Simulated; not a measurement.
Single-point calculation, with input and output: C₃H₁₅EuSi₃

C₃H₁₅EuSi₃ (Eu(CH2SiH3)3), multiplicity 7, computed with UKS r2SCAN-D4/def2-TZVP.

The geometry comes from this level: PBE0-D4/def2-SVP. Figures and captions count atoms from 1; the log counts them from 0 in places.

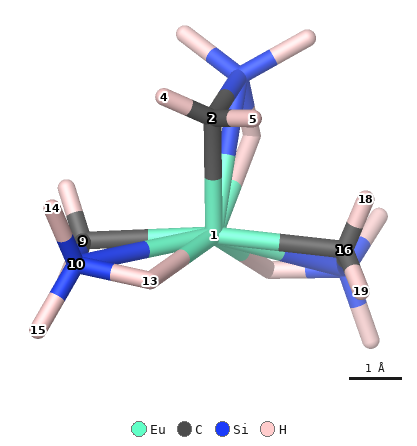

The structure (stick view, seen at a tilt; atoms are numbered from 1 in the order of the input). Sticks mark near contacts. Bond lengths as drawn: C–Eu 2.50 to 2.54 Å, C–H 1.10 Å, C–Si 1.83 to 1.84 Å, Eu–H 2.55 to 2.62 Å, Eu–Si 3.15 to 3.21 Å and H–Si 1.49 to 1.56 Å.

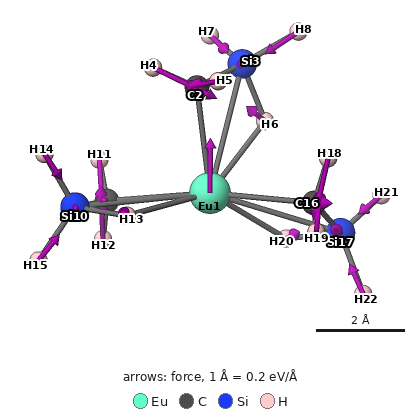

Forces on the atoms as pink arrows (ball-and-stick view, seen at a tilt; atoms are numbered from 1 in the order of the input). The largest act on H4 (0.33 eV/Å); H11, H12, H18, H19 (0.30 eV/Å); H5 (0.30 eV/Å); Eu1 (0.25 eV/Å), among others. The geometry is not a stationary point of this energy.

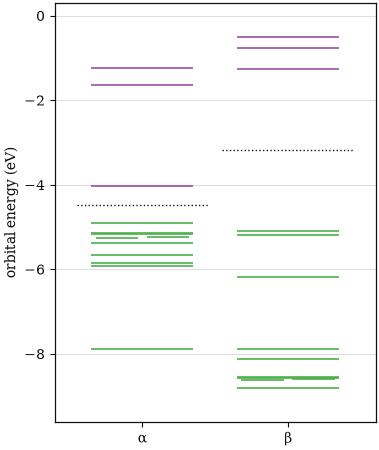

Orbital energies near the frontier for α and β spins; the dotted line parts filled from empty levels, and levels within 0.02 eV of each other stand side by side. α: highest filled −4.92 eV, lowest empty −4.03 eV, 0.89 eV apart; β: highest filled −5.09 eV, lowest empty −1.27 eV, 3.82 eV apart.

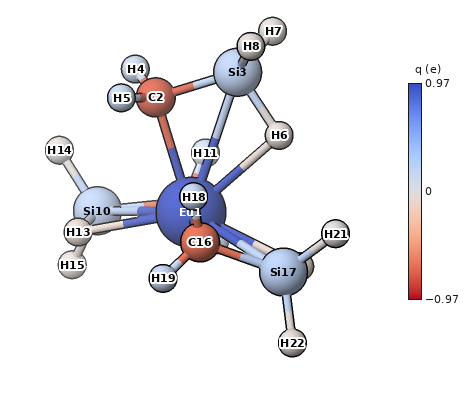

Mulliken charges, as the colour of each atom (ball-and-stick view, seen at a tilt; atoms are numbered from 1 in the order of the input; Mulliken charges depend strongly on the basis). By element: Eu +0.93, C −0.71 to −0.66, Si +0.20 to +0.24 and H −0.08 to +0.15 e.

The input and output of the run follow.

### Input file
```yaml
crystal:
  periodic: [false, false, false]
  atoms:
    - {symbol: Eu, position_ang: [-0.602706, 0.000427, 0.117009]}
    - {symbol: C, position_ang: [1.769921, 0.390529, 0.800384]}
    - {symbol: Si, position_ang: [2.396920, -0.130278, -0.834937]}
    - {symbol: H, position_ang: [2.108365, 1.394684, 1.101072]}
    - {symbol: H, position_ang: [1.988749, -0.335620, 1.603908]}
    - {symbol: H, position_ang: [1.144055, -0.585615, -1.641216]}
    - {symbol: H, position_ang: [2.940354, 0.970383, -1.694996]}
    - {symbol: H, position_ang: [3.280395, -1.337054, -0.961016]}
    - {symbol: C, position_ang: [-1.066585, 2.483716, -0.087905]}
    - {symbol: Si, position_ang: [-1.256256, 2.680209, 1.727176]}
    - {symbol: H, position_ang: [-0.159825, 2.908377, -0.542719]}
    - {symbol: H, position_ang: [-1.960760, 2.656954, -0.707482]}
    - {symbol: H, position_ang: [-1.298152, 1.252868, 2.305294]}
    - {symbol: H, position_ang: [-0.120570, 3.337851, 2.435706]}
    - {symbol: H, position_ang: [-2.557989, 3.264921, 2.178400]}
    - {symbol: C, position_ang: [-0.540507, -2.531943, 0.239659]}
    - {symbol: Si, position_ang: [-1.180221, -2.727040, -1.469684]}
    - {symbol: H, position_ang: [0.515434, -2.792441, 0.407364]}
    - {symbol: H, position_ang: [-1.180341, -2.905348, 1.054624]}
    - {symbol: H, position_ang: [-1.470918, -1.301008, -1.980913]}
    - {symbol: H, position_ang: [-0.236950, -3.293445, -2.478670]}
    - {symbol: H, position_ang: [-2.512424, -3.401116, -1.571068]}
basis:
  gaussian: {orbitals: def2-TZVP, initial_orbitals: start.molden}
magnetization: {spin_polarized: true, initial_magnetization: 6}
hamiltonian: {xc: r2scan, dispersion: d4}
scf: {omitted_lower_state_checks: [starts]}
output: {forces: true, orbitals: {seedname: orbitals}}
```

Launch command:
```bash
dft run in.yaml --threads 4 --pin off --events-out ev --progress --plain --max-ram 6963MiB
```

### What the program printed
```
Functional definition: r2SCAN
  name "r2SCAN"
  cite "Furness, Kaplan, Ning, Perdew & Sun, J. Phys. Chem. Lett. 11, 8208 (2020) doi:10.1021/acs.jpclett.0c02405"
  cite "Furness, Kaplan, Ning, Perdew & Sun, J. Phys. Chem. Lett. 11, 9248 (2020) doi:10.1021/acs.jpclett.0c03077"
  parent r2scan
  parameter k0 = 0.174
  parameter k1 = 0.065
  parameter a1 = 4.9479
  exchange = r2scan_x(k0 = k0, k1 = k1, a1 = a1)
  correlation = r2scan_c
these checks for a lower state are left out or cut short: starts
basis functions trapped inside cores are left out: 1
2747 factors; their error is unknown
mean field evaluation 1: about -46315.8183 eV, gradient 1.0e1 eV
mean field evaluation 2: about -46315.9780 eV, gradient 2.6e-1 eV
mean field evaluation 4: about -46315.9311 eV, gradient 4.0e-3 eV
mean field evaluation 8: about -46315.9311 eV, gradient 4.5e-5 eV
mean field -46315.93111250 eV, -1702.0790743188 hartree, gradient 1.8e-5 eV, S^2 12.527802; 0 other end points of the search recorded, 0 dependent functions left out
the calculation of the forces begins
reference -46315.93114134 eV, -1702.0790753785 hartree; 58, 52 occupied and 328, 334 virtual orbitals, 2747 factors
Total energy: -46316.09656828 eV, -1702.0851547064 hartree
Atom 0 at    -0.602706     0.000427     0.117009 Å, force     0.252056     0.027836     0.000789 eV/Å
Atom 1 at     1.769921     0.390529     0.800384 Å, force     0.048349    -0.024598     0.049421 eV/Å
Atom 2 at     2.396920    -0.130278    -0.834937 Å, force    -0.008891     0.026447    -0.030237 eV/Å
Atom 3 at     2.108365     1.394684     1.101072 Å, force    -0.107865    -0.298768    -0.075089 eV/Å
Atom 4 at     1.988749    -0.335620     1.603908 Å, force    -0.049000     0.210595    -0.201169 eV/Å
Atom 5 at     1.144055    -0.585615    -1.641216 Å, force     0.059396     0.064386     0.112707 eV/Å
Atom 6 at     2.940354     0.970383    -1.694996 Å, force    -0.067630    -0.130829     0.112333 eV/Å
Atom 7 at     3.280395    -1.337054    -0.961016 Å, force    -0.121594     0.141027     0.028263 eV/Å
Atom 8 at    -1.066585     2.483716    -0.087905 Å, force     0.002311     0.056574    -0.005356 eV/Å
Atom 9 at    -1.256256     2.680209     1.727176 Å, force    -0.021548     0.040278    -0.186030 eV/Å
Atom 10 at    -0.159825     2.908377    -0.542719 Å, force    -0.265306    -0.082277     0.112165 eV/Å
Atom 11 at    -1.960760     2.656954    -0.707482 Å, force     0.246654    -0.009626     0.167402 eV/Å
Atom 12 at    -1.298152     1.252868     2.305294 Å, force     0.023563     0.057427    -0.064885 eV/Å
Atom 13 at    -0.120570     3.337851     2.435706 Å, force    -0.112510    -0.081908    -0.059480 eV/Å
Atom 14 at    -2.557989     3.264921     2.178400 Å, force     0.130558    -0.077643    -0.030169 eV/Å
Atom 15 at    -0.540507    -2.531943     0.239659 Å, force     0.008327    -0.095729     0.018707 eV/Å
Atom 16 at    -1.180221    -2.727040    -1.469684 Å, force     0.019699    -0.006383     0.134377 eV/Å
Atom 17 at     0.515434    -2.792441     0.407364 Å, force    -0.296841     0.043093    -0.030507 eV/Å
Atom 18 at    -1.180341    -2.905348     1.054624 Å, force     0.185617     0.070310    -0.226054 eV/Å
Atom 19 at    -1.470918    -1.301008    -1.980913 Å, force     0.041428    -0.082629     0.069314 eV/Å
Atom 20 at    -0.236950    -3.293445    -2.478670 Å, force    -0.099956     0.071079     0.098016 eV/Å
Atom 21 at    -2.512424    -3.401116    -1.571068 Å, force     0.133183     0.081338     0.005484 eV/Å
Dipole moment:    -0.568880    -0.031144     0.070316 e Å
Checks for a lower state left out: starts
```

### Results in brief

- outcome: converged
- total energy: −46316.0966 eV
- mean-field energy: −46315.9311 eV
- dispersion energy: −0.1654 eV
- ⟨S²⟩: 12.528
- SCF solution under orbital rotations: stable
- HOMO (either spin): −4.92 eV
- LUMO (either spin): −4.03 eV
- largest force (length of the vector): 0.326 eV/Å
- dipole moment: 2.76 D
- hardware: 4 threads of Arm Neoverse V2, 23 GiB of memory available, shared host
- wall time: 47 s (CPU time 3 min)
- peak memory: 1.4 GiB
